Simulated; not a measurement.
**Mo3Pt: a Mo atom hops into a vacancy**

One Mo atom is taken out of one cell of Mo3Pt. How high is the barrier for its neighbour Mo4, 3.05 Å away, to move into the hole? The program relaxes both ends, then the band.

Program: an electronic-structure code. Level of theory: DFT PBE, plane waves, PAW, scalar-relativistic, no spin polarisation. These are calculated values, not measurements.

**1. Starting point**

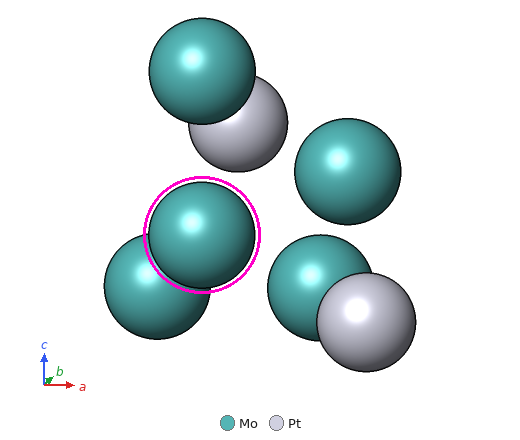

Start, viewed slightly off an axis; molybdenum teal, platinum light grey. Each atom of the cell is drawn once, at one copy chosen for all pictures, so bonds across the cell's faces may be missing. Ringed: Mo4.

The empty site lies at (2.48, 3.71, 5.01) Å, and Mo4 starts at (-0.02, 2.51, 3.74) Å. All atoms were shaken by about 0.02 Å to break the symmetry.

As a file:

```
Mo Pt
1.0
     5.00575    0.00000    0.00000
     0.00000    5.00575    0.00000
     0.00000    0.00000    5.00575
Mo Pt
5 2
Direct
  0.25297 0.00745 0.50625
  0.75034 0.99640 0.49433
  0.50147 0.25521 0.00489
  0.99597 0.50210 0.74699
  0.99945 0.49257 0.25177
  0.99917 0.00055 0.00510
  0.50397 0.50348 0.49920
```

**2. Relaxing the ends and the band**

crystal.atoms is the first end and neb.final_atoms the second, which differs in Mo4 alone.

Input file input.yaml:

```yaml
crystal:
  lattice:
    - [5.005754, 0.0, 0.0]
    - [0.0, 5.005754, 0.0]
    - [0.0, 0.0, 5.005754]
  atoms:
    - { symbol: Mo, position: [0.25296648, 0.00745249, 0.50625069] }
    - { symbol: Mo, position: [0.75033672, -0.00360487, 0.49432757] }
    - { symbol: Mo, position: [0.50147433, 0.25520639, 0.00488979] }
    - { symbol: Mo, position: [-0.00403164, 0.50210125, 0.74698701] }
    - { symbol: Mo, position: [-0.00054544, 0.492566, 0.25177429] }
    - { symbol: Pt, position: [-0.00083446, 0.00054635, 0.0051034] }
    - { symbol: Pt, position: [0.50396528, 0.50348225, 0.49920477] }
kpoints:
  mp_grid: { grid: [3, 3, 3] }
magnetization:
  spin_polarized: false
scf:
  occupations: { method: cold, width: 0.15 }
hamiltonian:
  pseudopotentials: { kind: paw }
  xc: pbe
basis:
  ecutwfc: 420
neb:
  images: 3
  relax_end_points: true
  climbing: true
  f_tol: 0.1
  max_iterations: 40
  order_check: false
  final_atoms:
    - { symbol: Mo, position: [0.25296648, 0.00745249, 0.50625069] }
    - { symbol: Mo, position: [0.75033672, -0.00360487, 0.49432757] }
    - { symbol: Mo, position: [0.50147433, 0.25520639, 0.00488979] }
    - { symbol: Mo, position: [0.49509091, 0.74086185, 1.00154962] }
    - { symbol: Mo, position: [-0.00054544, 0.492566, 0.25177429] }
    - { symbol: Pt, position: [-0.00083446, 0.00054635, 0.0051034] }
    - { symbol: Pt, position: [0.50396528, 0.50348225, 0.49920477] }
```

The run is started by

```console
$ dft run input.yaml --threads 4 --pin off --max-ram 8192MiB --backend cpu --events-out ev --progress --plain --runs-dir out
```

Output (excerpt; [...] marks lines left out):

```text
Warning: neb: disabling space-group detection — the band's intermediate images generally break the endpoint symmetry, so no spatial operation reduces the k-mesh or symmetrises the density, except that a semilocal band can use its path's symmetry ahead of convergence; time reversal is [...]
Warning: RAYON_NUM_THREADS=4 ignored (pool sized by the plan → 4); use --threads N
[...]
Pseudopotentials: kind: paw
Pseudopotential: Mo, paw, valence charge 14, recommended cutoff 420 eV (normal), Mo.paw
Pseudopotential: Pt, paw, valence charge 18, recommended cutoff 420 eV (normal), Pt.paw
Functional definition: PBE
[...]
parallel-image band execution: 3 concurrent image workers
NEB image 0
Crystal: 7 atoms, lattice volume = 125.432 Å³
Basis set: ecut = 420 eV, 2469 PW (Γ), exchange–correlation on 72×72×72 points (8 copies of the dense FFT grid, shifted against one another)
Bands: 64, of which v1, the nominal top of the filled ones, is band 53 counted from 1 (52 counted from 0)
Symmetry: 1 space group operations
k-points: 14 of 27 (time reversal used)
[...]
SCF iter   1: F=—  HF=-49824.788655 eV  |F-HF|=—  |Δ(HF+E_count)|=         —  Δρ=6.64e-3  dr2=3.41e-2  ethr=1.77e-3  ⟨swp⟩=5.1  Hψ=2969  notcnv=0
[...]
NSCF: frozen V_eff on 14 k-points
NEB image 4
[...]
NSCF: frozen V_eff on 14 k-points
NEB end point (image 0): max|allowed force component| = 1.195e0 eV/Å (the criterion of neb.relax_end_points is 2.000e-2)
NEB end point (image 4): max|allowed force component| = 1.385e0 eV/Å (the criterion of neb.relax_end_points is 2.000e-2)
NEB image 0, for its relaxation
[...]
NEB image 0, for its relaxation
[...]
NEB image 0, for its relaxation
[...]
NEB image 0, for its relaxation
[...]
NEB image 0, for its relaxation
[...]
SCF iter   7: F=-49824.995876 eV  HF=-49824.995876 eV  |F-HF|=6.33e-10  |Δ(HF+E_count)|=   6.66e-9  S|Δr|=    0.00e0  Δρ=2.90e-6  dr2=6.77e-9  ethr=9.43e-11  ⟨swp⟩=4.2  Hψ=2816  notcnv=0
[...]
NEB image 0
[...]
```

**3. More of the same log**

Output, continued (excerpt; [...] marks lines left out):

```text
SCF iter   1: F=—  HF=-49824.995890 eV  |F-HF|=—  |Δ(HF+E_count)|=         —  Δρ=2.90e-6  dr2=6.83e-9  ethr=6.40e-12  ⟨swp⟩=5.1  Hψ=3029  notcnv=0
[...]
NSCF: frozen V_eff on 14 k-points
NEB end point (image 0): relaxed in 31 SCF iterations, 0.206907 eV lower, largest move of an atom 0.104 Å; not tested for a saddle point
NEB image 4, for its relaxation
[...]
NEB image 4, for its relaxation
[...]
NEB image 4, for its relaxation
[...]
NEB image 4, for its relaxation
[...]
NEB image 4, for its relaxation
[...]
NEB image 4
[...]
NSCF: frozen V_eff on 14 k-points
NEB end point (image 4): relaxed in 29 SCF iterations, 0.228427 eV lower, largest move of an atom 0.120 Å; not tested for a saddle point
NEB image 1
[...]
NEB image 2
[...]
NEB image 3
[...]
NEB iter   1: max|band force component| = 4.267e0 eV/Å  barrier→ = 3.8938 eV  barrier← = 3.8939 eV  Δτ_max = 0.2000 Å  (42 SCF iters)
NEB image 1
[...]
NEB image 2
[...]
SCF iter   4: F=—  HF=-49822.664685 eV  |F-HF|=—  |Δ(HF+E_count)|=   4.06e-4  S|Δr|=    0.00e0  Δρ=5.93e-4  dr2=7.79e-4  ethr=5.93e-6  ⟨swp⟩=2.0  Hψ=1455  notcnv=0
```

**4. More of the same log**

Output, continued (excerpt; [...] marks lines left out):

```text
SCF iter   5: F=—  HF=-49822.664660 eV  |F-HF|=—  |Δ(HF+E_count)|=   2.46e-5  S|Δr|=    0.00e0  Δρ=1.72e-4  dr2=6.14e-5  ethr=7.35e-7  ⟨swp⟩=2.0  Hψ=1005  notcnv=0
[...]
NEB image 3
[...]
NEB iter   2: max|band force component| = 1.156e0 eV/Å  barrier→ = 2.3312 eV  barrier← = 2.3313 eV  Δτ_max = 0.1318 Å  (24 SCF iters)
[...]
NEB iter   6: max|band force component| = 8.044e-2 eV/Å  barrier→ = 1.9647 eV  barrier← = 1.9647 eV  CI = image 2  Δτ_max = 0.0168 Å  (18 SCF iters)
[...]
NEB iter   7: max|band force component| = 8.879e-2 eV/Å  barrier→ = 1.9639 eV  barrier← = 1.9639 eV  CI = image 2  Δτ_max = 0.0000 Å  (5 SCF iters)
SCF converged after 5 iterations
[...]
      1    0.8119      1.276106                          8.540e-2
  *   2    1.6209      1.963861                          6.174e-2
      3    2.4196      1.285160                          8.879e-2
      4    3.2341     -0.000053                                 —
  climbing-image geometry (image 2):
  cell:  # Å, volume = 125.4320 Å³
    - [5.005754, 0.0, 0.0]
    - [0.0, 5.005754, 0.0]
    - [0.0, 0.0, 5.005754]
  atoms:
    - { symbol: Mo, position: [0.25022588588644024, 0.001552029651025948, 0.5007561379977774] }
    - { symbol: Mo, position: [0.7502030636254778, -0.011654419919638613, 0.5137142142874662] }
    - { symbol: Mo, position: [0.5051593405252612, 0.19743402096540502, -0.017084590801973012] }
    - { symbol: Mo, position: [0.25110340311277535, 0.6110635539367048, 0.8910753084351266] }
    - { symbol: Mo, position: [-0.004418981893605254, 0.5188044664034162, 0.3039424368128074] }
    - { symbol: Pt, position: [-0.0028979599238950124, 0.06275750240398721, 0.005004843790988241] }
    - { symbol: Pt, position: [0.5035177936675453, 0.4971730065590997, 0.4384104744778071] }
```

Run time: 1.8 min. Hardware: 4 threads of Arm Neoverse V1, shared host; peak memory 0.84 GiB.

**5. What the band shows**

Images 0 and 4 are the ends. Energies count from image 0; the path length is the program's own measure over all atoms.

| image | path (Å) | energy (eV) | Mo4 x y z (Å) | band force (eV/Å) |
| --- | --- | --- | --- | --- |
| 0 | 0.000 | 0.0000 | 0.00 2.50 3.79 | - |
| 1 | 0.812 | 1.2761 | 0.64 2.74 4.09 | 0.085 |
| 2* | 1.621 | 1.9639 | 1.26 3.06 4.46 | 0.062 |
| 3 | 2.420 | 1.2852 | 1.86 3.42 4.78 | 0.089 |
| 4 | 3.234 | -0.0001 | 2.50 3.72 5.03 | - |

The star marks the climbing image.

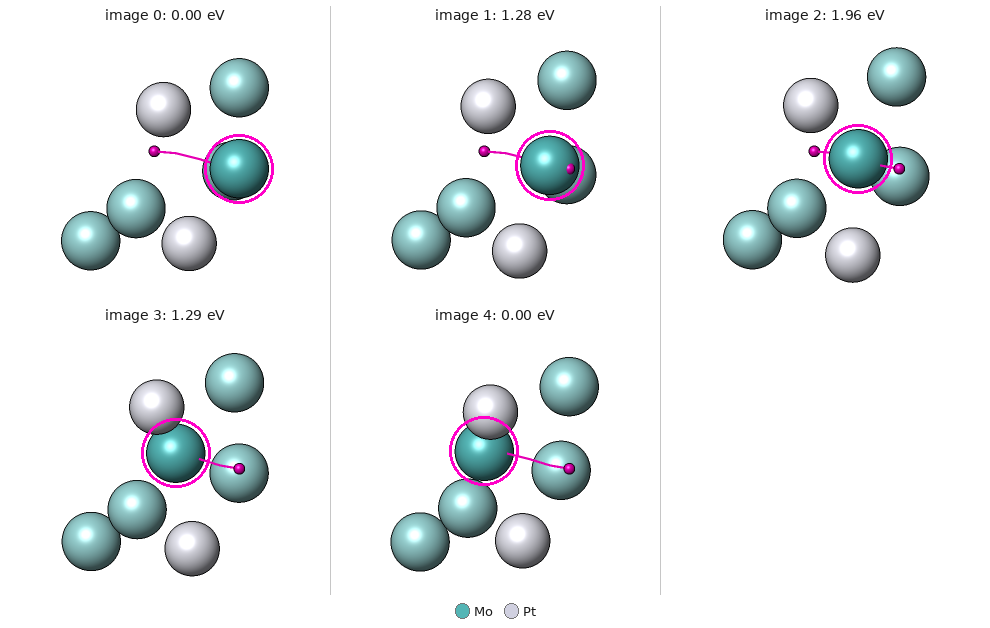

Snapshots along the band, viewed from a free direction. Ringed: Mo4. The magenta line is the track of the ringed atom over the whole band, with dots at its ends. Each atom of the cell is drawn once, at one copy chosen for all pictures, so bonds across the cell's faces may be missing; the others are paled.

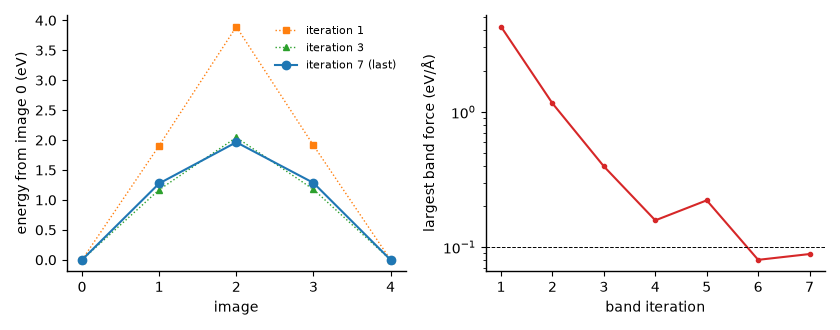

Left: energy of each image for early iterations and the last one (lines only join the points; early values far above the last band run off the scale). Right: the largest band force by iteration, with the threshold dashed.

The top of the band by iteration:

| iteration | highest image above image 0 (eV) | largest band force (eV/Å) |
| --- | --- | --- |
| 1 | 3.8939 | 4.267 |
| 2 | 2.3312 | 1.156 |
| 3 | 2.0443 | 0.395 |
| 4 | 2.0119 | 0.158 |
| 5 | 1.9708 | 0.222 |
| 6 | 1.9647 | 0.080 |
| 7 | 1.9639 | 0.089 |

The band as a trajectory file:

```xyz
7
Lattice="5.006 0.000 0.000 0.000 5.006 0.000 0.000 0.000 5.006" Properties=species:S:1:pos:R:3 pbc="T T T" image=0 dE=0.0000
Mo    1.285    0.017    2.509
Mo    3.725    0.016    2.510
Mo    2.508    1.257    0.005
Mo    0.001    2.497    3.792
Mo    0.001    2.498    1.227
Pt    0.003   -0.100    0.006
Pt    2.505    2.614    2.508
7
Lattice="5.006 0.000 0.000 0.000 5.006 0.000 0.000 0.000 5.006" Properties=species:S:1:pos:R:3 pbc="T T T" image=1 dE=1.2761
Mo    1.245    0.038    2.516
Mo    3.735   -0.005    2.543
Mo    2.441    1.139   -0.102
Mo    0.644    2.736    4.093
Mo    0.045    2.544    1.457
Pt   -0.062    0.105    0.030
Pt    2.604    2.540    2.338
7
Lattice="5.006 0.000 0.000 0.000 5.006 0.000 0.000 0.000 5.006" Properties=species:S:1:pos:R:3 pbc="T T T" image=2 dE=1.9639
Mo    1.253    0.008    2.507
Mo    3.755   -0.058    2.572
Mo    2.529    0.988   -0.086
Mo    1.257    3.059    4.461
Mo   -0.022    2.597    1.521
Pt   -0.015    0.314    0.025
Pt    2.520    2.489    2.195
7
Lattice="5.006 0.000 0.000 0.000 5.006 0.000 0.000 0.000 5.006" Properties=species:S:1:pos:R:3 pbc="T T T" image=3 dE=1.2852
Mo    1.263   -0.006    2.477
Mo    3.778   -0.034    2.521
Mo    2.462    1.052   -0.029
Mo    1.860    3.420    4.783
Mo    0.066    2.611    1.377
Pt   -0.097    0.172   -0.024
Pt    2.569    2.480    2.409
7
Lattice="5.006 0.000 0.000 0.000 5.006 0.000 0.000 0.000 5.006" Properties=species:S:1:pos:R:3 pbc="T T T" image=4 dE=-0.0001
Mo    1.223   -0.002    2.503
Mo    3.787   -0.002    2.503
Mo    2.504    1.280    0.019
Mo    2.504    3.721    5.025
Mo    0.003    2.499    1.261
Pt    0.001   -0.003   -0.094
Pt    2.505    2.501    2.616
```

**6. What came out**

| quantity | value |
| --- | --- |
| relaxation of the ends | 0.207 eV lower, moves up to 0.10 Å; 0.228 eV lower, moves up to 0.12 Å |
| barrier forwards | 1.96 eV |
| barrier backwards | 1.96 eV |
| second end relative to first | 0.000 eV |
| highest image | 2 of 0 to 4, climbing |
| band iterations | 7 |

**Reading.** Along this path the system climbs 1.96 eV from the first end (76 kT at 300 K); with a typical attempt rate of 10^13 per second that is roughly 10^-20 events a second. The ends differ by 1 meV at most. The input switches the test of curvatures off, so the top was not shown to be a first-order saddle. This hop goes past the nearest neighbours of the empty site; the shorter hop wasn't run and can have a lower barrier. In 7 atoms the vacancy feels its images, and neither cell size nor mesh was tested.
